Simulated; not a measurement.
# Mg (P6_3/mmc, 2 atoms in the cell): pressure against volume, fitted and tested on a withheld row

System: Mg (P6_3/mmc, 2 atoms in the cell), 2 Mg in the cell. From the study “Phonons of Mg (P6_3/mmc, 2 atoms in the cell) against volume”.

Method: DFT LDA, scalar-relativistic, plane waves, PAW; PAW set soft_1. Settings shared by all rows: cutoff 420 eV, 15×15×8 k-mesh. The PAW files were made for PBE; the program adapts parts of them to the functional of the run, but their partial waves stay those of PBE, an approximation that was not tested in this session. Only the zone centre was solved, so an instability at another wavevector cannot show here.

Each row is one cell with its response, relaxed at fixed volume as far as symmetry leaves anything free; energies are extrapolated to zero smearing, and E0 is that at rest; shape and atoms are relaxed in each cell where symmetry leaves them free; all runs use 15×15×8 k points and Methfessel-Paxton smearing of 0.2 eV.

Results; the value marked ? is withheld:

```csv
volume (Å³/atom),pressure (GPa)
19.44,5.161
19.872,3.908
20.304,2.777
20.736,1.756
21.168,0.833
21.384,0.405
21.6,-0.001
22.033,?
22.465,-1.435
22.897,-2.050
```

Fit the rows given and predict the pressure at volume = 22.033 Å³/atom.

**Law.** The bulk modulus is B = −dP/d ln V, and it changes with volume, so the pressure is fitted as a parabola in u = ln(V/21.384). In symbols, P = c0 + c1 u + c2 u², with pressure in GPa.

**Fit.** Least squares on 9 rows gives c0 = 0.39982, c1 = -41.6048 and c2 = 86.3892.

```
volume (Å³/atom)          u  computed      fit  computed − fit
           19.44   -0.09531     5.161   5.1499          0.0111
          19.872  -0.073331     3.908   3.9153         -0.0073
          20.304  -0.051825     2.777   2.7880         -0.0110
          20.736  -0.030772     1.756   1.7619         -0.0059
          21.168  -0.010152     0.833   0.8311          0.0019
          21.384          0     0.405   0.3998          0.0052
            21.6    0.01005    -0.001  -0.0096          0.0086
          22.465   0.049316    -1.435  -1.4418          0.0068
          22.897   0.068363    -2.050  -2.0407         -0.0093
```

At V = 21.384, where u = 0, the slope gives B = −dP/d ln V = 41.6 GPa. The fit crosses zero pressure at u = 0.00981, V = 21.59 Å³/atom.

**Prediction.** At volume = 22.033 Å³/atom, u = 0.029898, so the law predicts -0.7669 GPa. The computed value is -0.755 GPa, 0.0119 above the prediction. The row lies between fitted rows, so this is an interpolation. The miss is 1.5 times the rms residual of the fit, 0.0080.

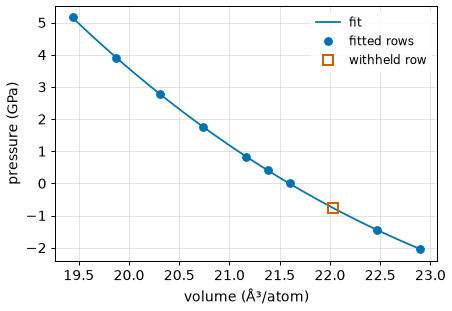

The rows, the fitted law and the withheld row.

Wall times in the study that this comes from, which may hold more runs than are used here (LDA, Mg, 2 atoms, k-mesh 15×15×8, cutoff 420 eV), all on 4 threads of Arm Neoverse V1, shared host:

| run | runs | wall time |
| --- | --- | --- |
| cell relaxation | 11 | 3 to 5.3 s each |
| DFPT phonons | 10 | 10 to 11 s each |

[Logs are printed without paths, hosts, clocks, repeated set-up lines and the standing remarks that a program may print on its own settings, such as how far it seeks lower states.]

[Hosts, paths, dates, database ids (printed as entryN), source tags and the programs' standing remarks are cut or masked in the printed files.]
